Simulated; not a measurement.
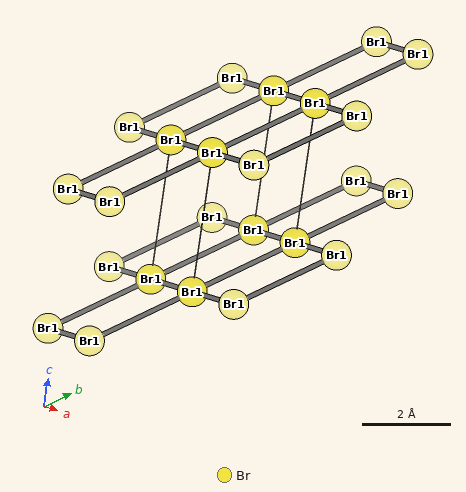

Figure 1. The structure (ball-and-stick view of the reduced cell, seen slightly off an axis; neighbours outside the cell are drawn fainter; atoms are numbered from 1 in the order of the input).

## Single-point calculation, with input and output: Br

System: Br (C2/m, 1 atom in the cell).
Method: DFT LDA+D3(BJ), scalar-relativistic, plane waves, PAW, no spin polarisation.

The structure derives from a Materials Project entry. Figures and captions count atoms from 1; the log counts them from 0 in places.

## What the program printed
```
Warning: the engine holds no damping parameters fitted to this dispersion correction and functional, so the run takes those fitted to pbe (hamiltonian.dispersion, under Limitations)
Engine: dft, aarch64-unknown-linux-gnu
Pseudopotentials: kind: paw
Pseudopotential: Br, paw, valence charge 7, recommended cutoff 420 eV (normal), Br.paw
Functional definition: SPW92
  exchange = slater_x
  correlation = pw_c
Crystal: 1 atoms, lattice volume = 22.406 Å³
Basis set: ecut = 420 eV, 429 PW (Γ)
Bands: 8, of which v1, the nominal top of the filled ones, is band 4 counted from 1 (3 counted from 0)
Symmetry: 4 space group operations
Space group: C2/m (ITA 12), of the structure as read, at distance tolerance 2.8e-5 Å
k-points: 2796 of 10648
Non-local potential: Br, projectors of the file, l = 0: 2, l = 1: 2, l = 2: 2
PAW form: soft (Blöchl's): semilocal exchange-correlation on the pseudo side does not see the compensation charge
PAW frozen core: Br, regenerated for the run's functional, and the local potential with it (the file was generated under x = pbe(κ = 0.804, μ = 0.2195149727645171), c = pbe(β = 0.06672455060314922))
PAW one-centre angular grid: Br, 110 points (default); XC on 64 Gauss nodes
Initial density: superposition of atomic densities (neutral atoms: chi_scale 0, normalization atom), corrected by the library's trained network
Initial wavefunctions: pseudopotential atomic-orbital guess
Functional: x = slater, c = lda
SCF iter   1: F=—  HF=-2693.998678 eV  |F-HF|=—  |Δ(HF+E_count)|=         —  Δρ=4.45e-3  dr2=2.43e-3  ethr=1.77e-3  ⟨swp⟩=7.1  Hψ=195914  notcnv=0
preconditioner: auto → none  [metal: Δε(μ)=0.002 eV  Ē_g=17.226 eV  σ=0.150 eV  W_gap=0.01  n_scr=2 (ndim 8)  ℏωp=20.8 eV  f_vac=0.000  D(μ)=0.32/eV (n_scr^D=0)  sad-step TF]
SCF iter   2: F=—  HF=-2693.998377 eV  |F-HF|=—  |Δ(HF+E_count)|=   3.02e-4  Δρ=2.72e-3  dr2=1.05e-3  ethr=3.47e-5  ⟨swp⟩=1.9  Hψ=48655  notcnv=0
SCF iter   3: F=—  HF=-2693.998391 eV  |F-HF|=—  |Δ(HF+E_count)|=   1.40e-5  Δρ=6.28e-4  dr2=8.92e-5  ethr=1.50e-5  ⟨swp⟩=1.3  Hψ=23466  notcnv=0
SCF iter   4: F=—  HF=-2693.998354 eV  |F-HF|=—  |Δ(HF+E_count)|=   3.64e-5  Δρ=2.35e-4  dr2=1.08e-5  ethr=1.27e-6  ⟨swp⟩=2.2  Hψ=31018  notcnv=0
SCF iter   5: F=—  HF=-2693.998353 eV  |F-HF|=—  |Δ(HF+E_count)|=   1.47e-6  Δρ=1.68e-4  dr2=5.66e-6  ethr=1.54e-7  ⟨swp⟩=2.0  Hψ=31351  notcnv=0
SCF iter   6: F=—  HF=-2693.998351 eV  |F-HF|=—  |Δ(HF+E_count)|=   2.10e-6  Δρ=7.70e-5  dr2=1.18e-6  ethr=8.08e-8  ⟨swp⟩=1.5  Hψ=23671  notcnv=0
SCF iter   7: F=-2693.998350 eV  HF=-2693.998350 eV  |F-HF|=2.65e-8  |Δ(HF+E_count)|=   5.31e-7  Δρ=1.37e-5  dr2=4.19e-8  ethr=1.43e-9  ⟨swp⟩=8.5  Hψ=142358  notcnv=0
SCF 1 converged in 7 iterations: F = -2693.998350 eV  dr2 = 4.19e-8
  greatest PAW one-centre occupation: 0.930 electrons in one spin orbital (limit 2), on the Br atom at site 0 (counted from 0), in its partial waves of l = 0
```

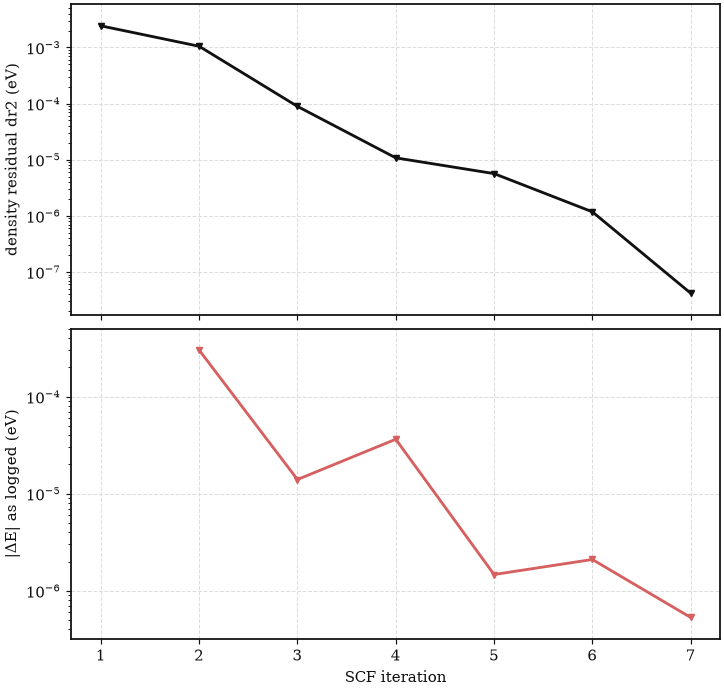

Figure 2. Convergence of the self-consistent field: density residual dr2 and size of the energy change against the SCF iteration. The residual falls at every step.

```
SCF converged after 7 iterations
Free energy (F): -2693.998350 eV
Harris-Foulkes:  -2693.998350 eV  (|F-HF|=2.65e-8)
Internal energy: -2693.994750 eV  (E = F + TS)
E sigma→0 (E₀):  -2693.996550 eV
Entropy (-TS):   -0.003600 eV (-3.600 meV/atom)
Fermi energy:    6.808170 eV
--- Per-component energies (eV) ---
  E_band       = -1.152430
  E_kinetic    = 134.145719
  E_local      = -157.288136  (includes V_loc(G=0)·N_el)
  E_nonlocal   = 72.248352
  E_hartree    = 33.437571
  E_xc         = -260.803494
  E_vxc        = -104.462482  (∫ρ·V_xc dr)
  E_paw        = -2161.245794  (= ΣΔE_a)
  E_vpaw       = -12.671979  (= ΣTr[D̂ρ^β])
  E_aug_tail   = -0.000000  (compensation charges beyond the density's cutoff)
  E_ewald      = -354.365311
  E_disp       = -0.330168  (pairwise vdW)
  E_core_change = 0.206511  (= ΣΔE_core)
  E_smearing   = -0.003600  (= −TS)
  E_closure    = -0.000000  (closes the sum)
  Σ components = -2693.998350   (vs F -2693.998350, Δ=0.00e0)
--- Forces (eV/Å), atoms counted from 1 ---
  atom   1  Br    -0.00000000     0.00000000     0.00000000
  max |Σ_I F_I| component: 1.58e-30 eV/Å
--- Stress (GPa, compression-positive) ---
        7.041078       0.045768      -0.292644
        0.045768       7.041078      -0.292644
       -0.292645      -0.292645       1.584632
  P = ⅓ Tr σ = 5.2223 GPa (52.223 kbar)
--- Band table (eV; the first three rows and the last of 2796) ---
  k-point 0: bands = ["-11.0497", "4.6670", "8.0926", "8.1928", "12.4500", "16.5740", "17.9008", "22.5525"]
  k-point 1: bands = ["-10.9864", "4.7017", "7.8191", "7.9216", "12.5645", "16.9864", "18.2465", "21.5211"]
  k-point 2: bands = ["-10.7975", "4.8023", "7.1289", "7.2318", "12.8650", "18.0918", "19.1699", "20.2322"]
  k-point 2795: bands = ["-10.3179", "0.3507", "7.5989", "7.7104", "15.4603", "15.9512", "21.6880", "28.0010"]
```

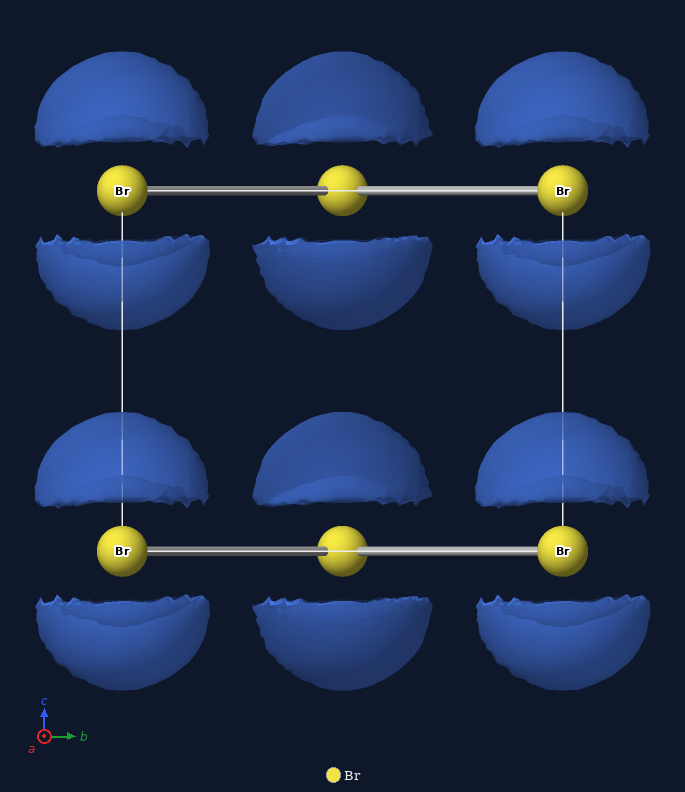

Figure 3. Isosurface of the electron localisation function at 0.85 (blue), seen along the a axis. Only the valence region is drawn (cores and ρ < 0.01 e/Å³ removed). Sticks mark near contacts. The outline is the cell set on symmetry axes. Values along the shortest contacts: Br–Br (2.69 Å): the ELF peaks at about 0.80 between the atoms. In a PAW calculation such maps are meaningful between the atoms, not at the nuclei.

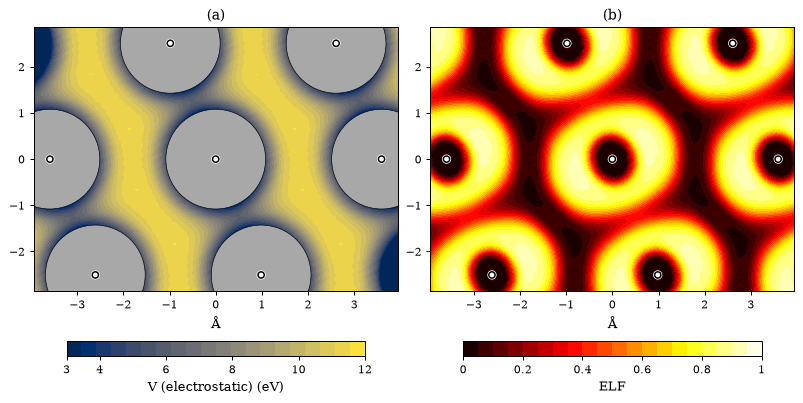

Figure 4. (a) electrostatic potential energy of an electron; (b) electron localisation function on the (110) plane of the conventional cell. Circles mark the nuclei in the plane (Br). Grey discs, where drawn, cover atomic cores. Br–Br (2.69 Å): the ELF peaks at about 0.80 between the atoms. Outside the cores the potential energy rises away from the atoms and is highest about 1.8 Å from the nearest atoms; outside the discs it spans about 8 eV, and its zero is arbitrary.

This output came from the following input.

## Input
```yaml
crystal:
  lattice:
    - [-1.3015893006, 1.3649297521, 3.0878470126]
    - [1.3649297521, -1.3015893006, 3.0878470126]
    - [1.3292216224, 1.3292216224, -3.0602146908]
  atoms:
    - { symbol: Br, position: [0.0, 0.0, 0.0] }
basis:
  ecutwfc: 420
kpoints:
  mp_grid: { grid: [22, 22, 22] }
hamiltonian:
  xc: lda
  pseudopotentials: { kind: paw }
  dispersion: d3bj
scf:
  occupations: { method: gaussian, width: 0.15 }
output:
  forces: true
  stress: true
  eigenvalues: true
  write_density: true
  write_potential: true
  elf: true
  volumetric_format: npy
```

Launched with:
```bash
dft run input.yaml --threads 1 --pin off --max-ram 2048MiB --backend cpu --events-out ev --progress --plain --runs-dir out
```

## Summary

| quantity | value |
| --- | --- |
| outcome | converged |
| space group (tolerance 0.01 Å) | C2/m (12) |
| electrons treated | 7 |
| free energy | −2693.9984 eV |
| Fermi energy | 6.808 eV |
| gap on the k-point mesh | none (metallic) |
| pressure | 5.22 GPa |
| largest force (length of the vector) | under 0.001 eV/Å |
| hardware | 1 thread of Arm Neoverse N1, 98 GiB of memory available, shared host |
| wall time | 89 s |
| peak memory | 0.78 GiB |

## Notes

Notes on the run: the dispersion correction has no parameters fitted for this combination and takes those fitted for PBE. The cell holds an odd number of electrons but the run has no spin polarisation, so it comes out as a metal.
